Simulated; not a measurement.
## G0W0 on several functionals: LiBH4 (P6_3mc)

How much of the starting functional survives in the G0W0 gap of LiBH4 (P6_3mc)?

Main program and level: unnamed code; G0W0 on several functionals, plane waves, PAW.

In doubt: masses and optical values from hybrid runs of this build are listed as unsure (step 4), which bears on the screening that GW takes from such a start.

### 1. The structure

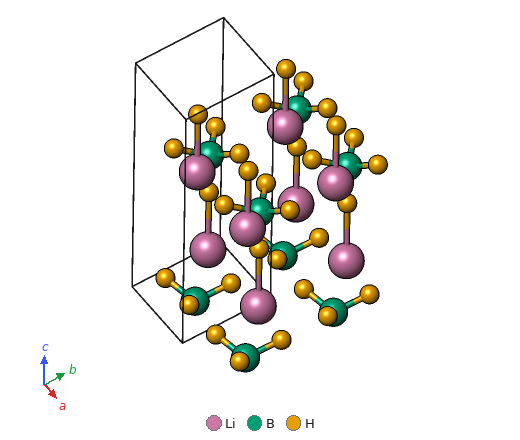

The cell as given, slightly off an axis (lithium pink, boron teal, hydrogen orange). 2×2×1 cells are drawn.

The cell and positions are those that the Materials Project relaxed with its own functionals (PBE, PBE+U or r2SCAN), kept fixed. The default PAW set here is soft_2. Its files were made with PBE.

### 2. G0W0 on LDA

Now the one-shot GW correction: screening in the RPA, then the self-energy of the levels asked for.

This step: G0W0 on LDA, plane waves, PAW.

input.yaml

```yaml
crystal:
  lattice:
    - [4.2027826574, 0.0, 0.0]
    - [-2.1013913287, 3.6397165479, 0.0]
    - [0.0, 0.0, 7.42011763]
  atoms:
    - { symbol: Li, position: [0.33333333, 0.66666667, 0.11395377] }
    - { symbol: Li, position: [0.66666667, 0.33333333, 0.61395377] }
    - { symbol: B, position: [0.33333333, 0.66666667, 0.53559728] }
    - { symbol: B, position: [0.66666667, 0.33333333, 0.03559728] }
    - { symbol: H, position: [0.33333333, 0.66666667, 0.3712784] }
    - { symbol: H, position: [0.66666667, 0.33333333, 0.8712784] }
    - { symbol: H, position: [0.17516141, 0.35032282, 0.59138218] }
    - { symbol: H, position: [0.64967718, 0.82483859, 0.59138218] }
    - { symbol: H, position: [0.17516141, 0.82483859, 0.59138218] }
    - { symbol: H, position: [0.82483859, 0.64967718, 0.09138218] }
    - { symbol: H, position: [0.35032282, 0.17516141, 0.09138218] }
    - { symbol: H, position: [0.82483859, 0.17516141, 0.09138218] }
kpoints:
  mp_grid: { grid: [6, 6, 2] }
hamiltonian:
  xc: lda
scf:
  occupations: { method: fixed }
gw:
  n_empty_bands: 473
  ecut_chi: 150.0
  qp_bands: [v4, c4]
  qp_kpoints: band_edges
  screening: { model: contour_deformation }
```

Started as:

```console
$ dft run input.yaml --threads 3 --pin off --max-ram 64512MiB --backend cuda --events-out ev --progress --plain --runs-dir out --devices 1 --max-vram 24GiB  # rebuilt from the run's record
```

Numbers of over 12 decimals in the logs are rounded to 6 here.

The log of the run:

```text
GPUs: using 1 of 1 available (devices: 1).
Engine: dft, x86_64-unknown-linux-gnu
Pseudopotentials: kind: paw
Pseudopotential: Li, paw, valence charge 3, recommended cutoff 420 eV (normal), Li.paw
Pseudopotential: B, paw, valence charge 3, recommended cutoff 420 eV (normal), B.paw
Pseudopotential: H, paw, valence charge 1, recommended cutoff 420 eV (normal), H.paw
Functional definition: SPW92
  exchange = slater_x
  correlation = pw_c
device memory: the entry about to start is reckoned to put 0.8 GiB on a device that reports 69.6 GiB free (of which the cap on the GPU budget leaves the run 24.0 GiB)
GPU FFT provider: cuFFT
GPU libraries: cuBLAS 13.8.2, cuFFT 12.4.0, cuSOLVER 12.3.4
Crystal: 12 atoms, lattice volume = 113.505 Å³
Basis set: ecut = 420 eV, 2191 PW (Γ)
Bands: 22, of which v1, the nominal top of the filled ones, is band 10 counted from 1 (9 counted from 0)
Symmetry: 12 space group operations
Space group: P63mc (ITA 186), of the structure as read, at distance tolerance 4.8e-5 Å
k-points: 14 of 72
Non-local potential: Li, projectors of the file, l = 0: 3, l = 1: 2, l = 2: 1
Non-local potential: B, projectors of the file, l = 0: 2, l = 1: 2, l = 2: 1
Non-local potential: H, projectors of the file, l = 0: 2, l = 1: 1
PAW form: soft (Blöchl's): semilocal exchange-correlation on the pseudo side does not see the compensation charge
PAW frozen core: B, regenerated for the run's functional, and the local potential with it (the file was generated under x = pbe(κ = 0.804, μ = 0.219515), c = pbe(β = 0.066725))
PAW one-centre angular grid: Li, 110 points (default); XC on 64 Gauss nodes
PAW one-centre angular grid: B, 110 points (default); XC on 64 Gauss nodes
PAW one-centre angular grid: H, 110 points (default); XC on 64 Gauss nodes
Initial density: superposition of atomic densities (neutral atoms: chi_scale 0, normalization atom), corrected by the library's trained network
Initial wavefunctions: pseudopotential atomic-orbital guess
GPU buffer pool allocated for 45000 grid points (all kernels)
GPU transforms: local potential and band sums: pruned to the plane-wave sphere, on 30×30×50
Functional: x = slater, c = lda
SCF iter   1: F=—  HF=-831.126048 eV  |F-HF|=—  |Δ(HF+E_count)|=         —  Δρ=1.13e-2  dr2=1.00e-1  ethr=1.77e-3  ⟨swp⟩=5.3  Hψ=1346  notcnv=0  defer=127
preconditioner: auto → Resta (q_TF=auto, 2.043 Å⁻¹)  ε∞=2.4  [insulator: Δε(μ)=6.307 eV  Ē_g=11.964 eV  n_scr=22 (ndim 8)  ℏωp=13.9 eV  f_vac=0.091  ε∞_Penn≈2.4]
SCF iter   2: F=—  HF=-831.091283 eV  |F-HF|=—  |Δ(HF+E_count)|=   3.48e-2  Δρ=5.04e-3  dr2=2.30e-2  ethr=5.02e-4  ⟨swp⟩=1.0  Hψ=420  notcnv=0  defer=78
SCF iter   3: F=—  HF=-831.082947 eV  |F-HF|=—  |Δ(HF+E_count)|=   8.34e-3  Δρ=5.57e-4  dr2=3.18e-4  ethr=1.15e-4  ⟨swp⟩=3.0  Hψ=421  notcnv=0  defer=139
SCF iter   4: F=—  HF=-831.083048 eV  |F-HF|=—  |Δ(HF+E_count)|=   1.00e-4  Δρ=1.73e-4  dr2=4.84e-5  ethr=1.59e-6  ⟨swp⟩=2.0  Hψ=366  notcnv=0  defer=139
SCF iter   5: F=—  HF=-831.083074 eV  |F-HF|=—  |Δ(HF+E_count)|=   2.61e-5  Δρ=3.89e-5  dr2=2.35e-6  ethr=2.42e-7  ⟨swp⟩=2.1  Hψ=364  notcnv=0  defer=56
SCF iter   6: F=-831.083074 eV  HF=-831.083074 eV  |F-HF|=1.42e-8  |Δ(HF+E_count)|=   3.71e-7  Δρ=5.44e-6  dr2=5.63e-8  ethr=5.00e-10  ⟨swp⟩=7.1  Hψ=1723  notcnv=0
SCF 1 converged in 6 iterations: F = -831.083074 eV  dr2 = 5.63e-8
  greatest PAW one-centre occupation: 1.000 electrons in one spin orbital (limit 2), on the Li atom at site 0 (counted from 0), in its partial waves of l = 0
device memory: the entry about to start is reckoned to put 0.9 GiB (of the 0.9 GiB reckoned in all, the device holds 0.1 GiB already) on a device that reports 70.1 GiB free (of which the cap on the GPU budget leaves the run 23.9 GiB)
NSCF: frozen V_eff on 14 k-points, pencils in batches of 32, up to order 88
the band table was solved once the SCF had ended and its energy, with any forces and stress, was formed, with the checks that follow a solve (1463 applications of the Hamiltonian). They found nothing against the state; the energy, forces and stress were not computed again (output.eigenvalues in the input reference)
device memory: the entry about to start is reckoned to put 6.5 GiB on a device that reports 70.1 GiB free (of which the cap on the GPU budget leaves the run 24.0 GiB)
NSCF: frozen V_eff on 14 k-points
G₀W₀ screening: q 1/14
[... further progress lines ...]
SCF converged after 6 iterations
Free energy (F): -831.083074 eV
Harris-Foulkes:  -831.083074 eV  (|F-HF|=1.42e-8)
Internal energy: -831.083074 eV  (E = F + TS)
E sigma→0 (E₀):  -831.083074 eV
Fermi energy:    -3.016120 eV
--- Per-component energies (eV) ---
  E_band       = -264.656807
  E_kinetic    = 250.548429
  E_local      = -618.643229  (includes V_loc(G=0)·N_el)
  E_nonlocal   = -29.807157
  E_hartree    = 181.296559
  E_xc         = -154.878473
  E_vxc        = -194.740424  (∫ρ·V_xc dr)
  E_paw        = -186.442431  (= ΣΔE_a)
  E_vpaw       = -34.597675  (= ΣTr[D̂ρ^β])
  E_aug_tail   = -0.010055  (compensation charges beyond the density's cutoff)
  E_ewald      = -273.238385
  E_core_change = 0.091669  (= ΣΔE_core)
  E_smearing   = -0.000000  (= −TS)
  E_closure    = -0.000000  (closes the sum)
  Σ components = -831.083074   (vs F -831.083074, Δ=0.00e0)
--- Band table (eV; the first three rows and the last of 14) ---
  k-point 0: bands = [... 6 lower, -3.0424, -3.0424, -3.0161, -3.0161, 3.5192, 4.2053, 4.9066, 5.0103, ... 8 higher]
  k-point 1: bands = [... 6 lower, -3.0286, -3.0286, -3.0286, -3.0286, 4.0559, 4.0559, 5.0585, 5.0585, ... 8 higher]
  k-point 2: bands = [... 6 lower, -3.4697, -3.2372, -3.1992, -3.0969, 3.8222, 4.2014, 4.8689, 5.0614, ... 8 higher]
  k-point 13: bands = [... 6 lower, -4.1660, -4.1660, -3.3355, -3.3355, 4.3096, 4.3096, 5.1057, 5.1057, ... 8 higher]
--- G₀W₀: contour deformation, 6 samples at zero and on the imaginary axis and 1 off it, 72 q-points, 473 empty bands' worth ---
  eigenvalues of the whole cell's RPA ε∞ on this k-mesh (on a slab, of 1 + 4πα/V) = 2.2511, 2.3926, 2.3926; static W/v taken at q = 0 is 0.430961
  bands read: the sum over 483 bands ends inside a degenerate multiplet in 8 slots, whose members it reads at an even weight; the widest, k=1: bands 481 to 484 (counted from 1) at 3/4 each
  gw.qp_kpoints: band_edges: 14 of 14 stored k-points solved, in 1 pass; an edge of the gap read off the rows below is read off those points alone
    ik  band        ε_KS         Σx   Σc(E_QP)       V_xc       Z   E_QP_lin       E_QP  E_QP is
     0     7     -3.0424   -16.8983     2.0652   -12.8338  0.7973    -5.0875    -5.0417  root
     0     8     -3.0424   -16.8983     2.0652   -12.8338  0.7973    -5.0875    -5.0417  root
     0     9     -3.0161   -16.9426     2.0741   -12.8615  0.7973    -5.0693    -5.0231  root
     0    10     -3.0161   -16.9426     2.0741   -12.8615  0.7973    -5.0693    -5.0231  root
     0    11      3.5192    -4.4051    -3.4183    -8.9891  0.8389     4.6970     4.6849  root
     0    12      4.2053    -3.8031    -3.2852    -8.1535  0.8439     5.2807     5.2705  root
     0    13      4.9066    -3.7206    -3.5575    -8.6300  0.8397     6.2758     6.2585  root
     0    14      5.0103    -3.7072    -3.5210    -8.6209  0.8408     6.4212     6.4029  root
     1     7     -3.0286   -16.9231     2.0701   -12.8496  0.7973    -5.0780    -5.0320  root
     1     8     -3.0286   -16.9231     2.0701   -12.8496  0.7973    -5.0780    -5.0320  root
     1     9     -3.0286   -16.9231     2.0701   -12.8496  0.7973    -5.0780    -5.0320  root
     1    10     -3.0286   -16.9231     2.0701   -12.8496  0.7973    -5.0780    -5.0320  root
     1    11      4.0559    -3.8887    -3.3186    -8.2838  0.8418     5.1429     5.1324  root
     1    12      4.0559    -3.8887    -3.3186    -8.2838  0.8418     5.1429     5.1324  root
     1    13      5.0585    -3.5866    -3.5353    -8.5272  0.8414     6.4824     6.4637  root
     1    14      5.0585    -3.5866    -3.5353    -8.5272  0.8414     6.4824     6.4637  root
     2     7     -3.4697   -16.6878     2.1748   -12.4915  0.7948    -5.5411    -5.4912  root
     2     8     -3.2372   -16.7185     2.1033   -12.6115  0.7967    -5.2882    -5.2409  root
     2     9     -3.1992   -16.8528     2.1567   -12.6302  0.7949    -5.3177    -5.2651  root
     2    10     -3.0969   -16.8918     2.0863   -12.8029  0.7968    -5.1459    -5.0995  root
     2    11      3.8222    -4.2626    -3.4428    -8.8976  0.8384     5.0274     5.0144  root
     2    12      4.2014    -3.5885    -3.2494    -7.9297  0.8443     5.3041     5.2932  root
     2    13      4.8689    -3.9832    -3.5882    -8.9483  0.8377     6.2637     6.2458  root
     2    14      5.0614    -3.8775    -3.5694    -8.7805  0.8382     6.4121     6.3951  root
[...]
13     7     -4.1660   -16.2546     2.3617   -11.8016  0.7907    -6.3188    -6.2573  root
    13     8     -4.1660   -16.2546     2.3617   -11.8016  0.7907    -6.3188    -6.2573  root
    13     9     -3.3355   -16.7370     2.1535   -12.5455  0.7948    -5.4247    -5.3734  root
    13    10     -3.3355   -16.7370     2.1535   -12.5455  0.7948    -5.4247    -5.3734  root
    13    11      4.3096    -2.8332    -3.2928    -7.2802  0.8471     5.4764     5.4639  root
    13    12      4.3096    -2.8332    -3.2928    -7.2802  0.8471     5.4764     5.4639  root
    13    13      5.1057    -3.1717    -3.4535    -7.8100  0.8405     6.3045     6.2906  root
    13    14      5.1057    -3.1717    -3.4535    -7.8100  0.8405     6.3045     6.2906  root
```

Run time: 14 s. Hardware: 1 × NVIDIA H100 80GB HBM3 (shared by 3 runs) with 3 threads of AMD EPYC 7R13 (Zen 3), shared host; peak memory 1.8 GiB; 23 s of CPU time.

Numbers from this step:

```
bands summed                                 : 483
RPA ε∞ on this mesh (eigenvalues)            : 2.251, 2.393, 2.393
plane waves in the screening matrix          : 489
q-points in the mesh                         : 72
G0W0 gap on the mesh                         : 9.481 eV
k of the valence top                         : 0, 0, 0
k of the conduction bottom                   : 0, -0.5, 0
starting gap on the mesh                     : 6.400 eV
Z at the valence top                         : 0.7973
Z at the conduction bottom                   : 0.8493
least direct G0W0 gap on the computed points : 9.708 eV
```

The gap on the mesh goes from 6.40 eV to 9.48 eV, a correction of +3.08 eV. Between the two edge states, bare exchange in place of the xc potential would open the gap by 8.30 eV, and correlation takes back 5.22 eV.

### 3. G0W0 on PBE

One-shot GW remembers its start. Another functional's orbitals and levels show by how much.

This step: G0W0 on PBE, plane waves, PAW.

input.yaml: that of step 2 with these lines changed.

```diff
@@ -21,3 +21,3 @@
 hamiltonian:
-  xc: lda
+  xc: pbe
 scf:
```

The log of the run:

```text
GPUs: using 1 of 1 available (devices: 1).
[...]
GPU FFT provider: cuFFT
GPU libraries: cuBLAS 13.8.2, cuFFT 12.4.0, cuSOLVER 12.3.4
Crystal: 12 atoms, lattice volume = 113.505 Å³
Basis set: ecut = 420 eV, 2191 PW (Γ)
Bands: 22, of which v1, the nominal top of the filled ones, is band 10 counted from 1 (9 counted from 0)
[... 1 set-up line as in the run before ...]
[...]
k-points: 14 of 72
[...]
GPU buffer pool allocated for 45000 grid points (all kernels)
[...]
SCF iter   1: F=—  HF=-851.887235 eV  |F-HF|=—  |Δ(HF+E_count)|=         —  Δρ=1.71e-3  dr2=3.27e-3  ethr=1.77e-3  ⟨swp⟩=4.8  Hψ=1359  notcnv=0  defer=129
[...]
SCF iter   6: F=-851.888757 eV  HF=-851.888757 eV  |F-HF|=9.12e-9  |Δ(HF+E_count)|=   5.28e-8  Δρ=1.53e-6  dr2=3.39e-9  ethr=2.86e-10  ⟨swp⟩=6.8  Hψ=1738  notcnv=0
SCF 1 converged in 6 iterations: F = -851.888757 eV  dr2 = 3.39e-9
[...]
NSCF: frozen V_eff on 14 k-points, pencils in batches of 32, up to order 88
[...]
NSCF: frozen V_eff on 14 k-points
G₀W₀ screening: q 1/14
[... further progress lines ...]
SCF converged after 6 iterations
Free energy (F): -851.888757 eV
[...]
Internal energy: -851.888757 eV  (E = F + TS)
E sigma→0 (E₀):  -851.888757 eV
Fermi energy:    -2.924752 eV
[...]
--- Band table (eV; the first three rows and the last of 14) ---
  k-point 0: bands = [... 6 lower, -2.9469, -2.9469, -2.9248, -2.9248, 4.0042, 4.7129, 5.3719, 5.4454, ... 8 higher]
  k-point 1: bands = [... 6 lower, -2.9353, -2.9353, -2.9353, -2.9353, 4.5719, 4.5719, 5.5106, 5.5106, ... 8 higher]
  k-point 2: bands = [... 6 lower, -3.3525, -3.1267, -3.1060, -2.9999, 4.3055, 4.6986, 5.3222, 5.5430, ... 8 higher]
  k-point 13: bands = [... 6 lower, -4.0086, -4.0086, -3.2277, -3.2277, 4.8545, 4.8545, 5.6554, 5.6554, ... 8 higher]
[...]
0     7     -2.9469   -17.1159     2.0379   -12.9830  0.8041    -5.0893    -5.0419  root
     0     8     -2.9469   -17.1159     2.0379   -12.9830  0.8041    -5.0893    -5.0419  root
     0     9     -2.9248   -17.1559     2.0455   -13.0123  0.8040    -5.0702    -5.0228  root
     0    10     -2.9248   -17.1559     2.0455   -13.0123  0.8040    -5.0702    -5.0228  root
     0    11      4.0042    -4.3275    -3.2882    -8.5594  0.8461     4.9551     4.9479  root
     0    12      4.7129    -3.7466    -3.1530    -7.7217  0.8513     5.5403     5.5349  root
     0    13      5.3719    -3.7385    -3.4259    -8.3133  0.8464     6.5320     6.5208  root
     0    14      5.4454    -3.7017    -3.3878    -8.3007  0.8474     6.6691     6.6565  root
[...]
13    11      4.8545    -2.8191    -3.1455    -6.8184  0.8540     5.7144     5.7083  root
    13    12      4.8545    -2.8191    -3.1455    -6.8184  0.8540     5.7144     5.7083  root
    13    13      5.6554    -3.2069    -3.3268    -7.4501  0.8468     6.5793     6.5718  root
    13    14      5.6554    -3.2069    -3.3268    -7.4501  0.8468     6.5793     6.5718  root
```

The job ended after 22 s (1 × NVIDIA H100 80GB HBM3 (shared by 3 runs) with 3 threads; peak memory 1.8 GiB; 31 s of CPU time).

This step gave:

```
bands summed                                 : 483
RPA ε∞ on this mesh (eigenvalues)            : 2.135, 2.267, 2.267
plane waves in the screening matrix          : 489
q-points in the mesh                         : 72
G0W0 gap on the mesh                         : 9.740 eV
k of the valence top                         : 0, 0, 0
k of the conduction bottom                   : 0, -0.5, 0
starting gap on the mesh                     : 6.831 eV
Z at the valence top                         : 0.8040
Z at the conduction bottom                   : 0.8555
least direct G0W0 gap on the computed points : 9.971 eV
```

Against the run with 6×6×2 mesh, 473 empty bands, screening to 150 eV on LDA, the gap moves by +0.26 eV, while the start moved by +0.43 eV.

### 4. G0W0 on HSE06

This step: G0W0 on HSE06, plane waves, PAW.

input.yaml: that of step 3 with these lines changed.

```diff
@@ -21,3 +21,3 @@
 hamiltonian:
-  xc: pbe
+  xc: hse06
 scf:
```

The log of the run:

```text
GPUs: using 1 of 1 available (devices: 1).
[...]
davidson cushion auto → on  (no smearing: the cushion is to keep the highest requested band from converging to the state above it; pin scf.eigensolver.cushion to override)
[...]
GPU FFT provider: cuFFT
GPU libraries: cuBLAS 13.8.2, cuFFT 12.4.0, cuSOLVER 12.3.4
Crystal: 12 atoms, lattice volume = 113.505 Å³
Basis set: ecut = 420 eV, 2191 PW (Γ)
[...]
0    13      5.8610    -3.5910    -3.1535    -7.6510  0.8680     6.7727     6.7675  root
     0    14      5.9352    -3.5968    -3.1290    -7.7036  0.8686     6.9190     6.9129  root
[...]
13    11      5.2249    -2.6729    -2.8991    -6.2491  0.8749     5.9049     5.9020  root
    13    12      5.2249    -2.6729    -2.8991    -6.2491  0.8749     5.9049     5.9020  root
    13    13      6.0591    -2.9494    -3.0349    -6.6805  0.8696     6.7584     6.7552  root
    13    14      6.0591    -2.9494    -3.0349    -6.6805  0.8696     6.7584     6.7552  root
[key lines of the parts left out:]
Free energy (F): -852.621891 eV
Fermi energy:    -3.843957 eV
```

Run time: 43 s. Hardware: 1 × NVIDIA H100 80GB HBM3 (shared by 3 runs) with 3 threads; peak memory 2.1 GiB; 53 s of CPU time.

This step gave:

* bands summed: 483
* RPA ε∞ on this mesh (eigenvalues): 1.974, 2.075, 2.075
* plane waves in the screening matrix: 489
* G0W0 gap on the mesh: 10.32 eV
* k of the valence top: 0, 0, 0
* k of the conduction bottom: 0, -0.5, 0
* starting gap on the mesh: 8.079 eV
* least direct G0W0 gap on the computed points: 10.58 eV

Against the run with 6×6×2 mesh, 473 empty bands, screening to 150 eV on PBE, the gap moves by +0.58 eV, while the start moved by +1.25 eV.

### 5. The starts together

All on the 6×6×2 mesh with 473 empty bands and screening to 150 eV. Times are wall times on 1 × NVIDIA H100 80GB HBM3 (shared by 3 runs) with 3 threads of AMD EPYC 7R13 (Zen 3), shared host, good to a factor of about two.

```csv
start,starting gap (eV),shift (eV),G0W0 gap (eV),RPA ε∞ (harmonic mean),"Z (valence, conduction)",time
LDA,6.40,+3.08,9.48,2.34,"0.80, 0.85",14 s
PBE,6.83,+2.91,9.74,2.22,"0.80, 0.86",22 s
HSE06,8.08,+2.24,10.32,2.04,"0.83, 0.88",43 s
```

How the two edges are built up, in eV (the quasiparticle level is the starting level plus Σx plus Σc less Vxc):

```csv
run,edge,start,Σx,Σc,Vxc,Z,QP
LDA,valence top,-3.02,-16.94,2.07,-12.86,0.80,-5.02
LDA,conduction bottom,3.38,-3.39,-3.14,-7.61,0.85,4.46
PBE,valence top,-2.92,-17.16,2.05,-13.01,0.80,-5.02
PBE,conduction bottom,3.91,-3.41,-3.03,-7.24,0.86,4.72
HSE06,valence top,-3.84,-17.19,1.71,-13.91,0.83,-5.42
HSE06,conduction bottom,4.24,-3.19,-2.80,-6.66,0.88,4.90
```

For a hybrid start, Vxc holds its share of exact exchange.

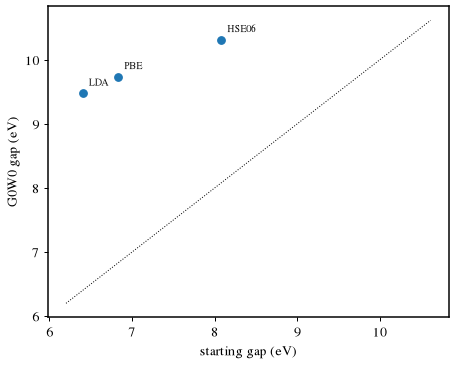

G0W0 gap against starting gap; on the dotted line the correction would vanish.

### 6. Outcome

| Quantity | Value |
| --- | --- |
| G0W0@LDA | 9.48 eV (start 6.40 eV) |
| G0W0@PBE | 9.74 eV (start 6.83 eV) |
| G0W0@HSE06 | 10.32 eV (start 8.08 eV) |
| known limits | not at the basis limit; coarse k mesh |

In words: The starting gaps span 1.68 eV and the G0W0 gaps 0.84 eV. Between LDA and HSE06, 0.84 eV of the 1.68 eV survives, 50 %. HSE06 screens less than LDA (ε∞ 2.04 against 2.34). Of the 0.84 eV by which its G0W0 gap is higher, the correlation part gives +0.70 eV, and exchange with the one-particle terms, which follow the orbitals, +0.14 eV. The smallest correction, +2.24 eV, is on HSE06, the start nearest to reproducing itself. Bands and cutoff are finite, so the gap is not at the basis limit. The miss can reach some tenths of an eV and take either sign; the mesh is an error of its own. The 6×6×2 mesh is coarse for this cell (its supercell is 15 Å along the shortest edge). The RPA ε∞ on it, from the LDA start, is 2.25 and 2.39; such meshes misread the long-range screening, most where the gap is narrow.

[Paths, hosts, dates, memory and timing lines, banners, echoed tables and standing remarks are left out of the program output.]

[Logs are printed without paths, hosts, clocks, repeated set-up lines and the standing remarks that a program may print on its own settings, such as how far it seeks lower states.]

[Runs of the session that timed out or met a known fault of the program may be left out.]

[Cells called generated may have been cut or substituted from an entry of the Crystallography Open Database or the Materials Project.]

[Hosts, paths, dates, database ids (printed as entryN), source tags and the programs' standing remarks are cut or masked in the printed files.]
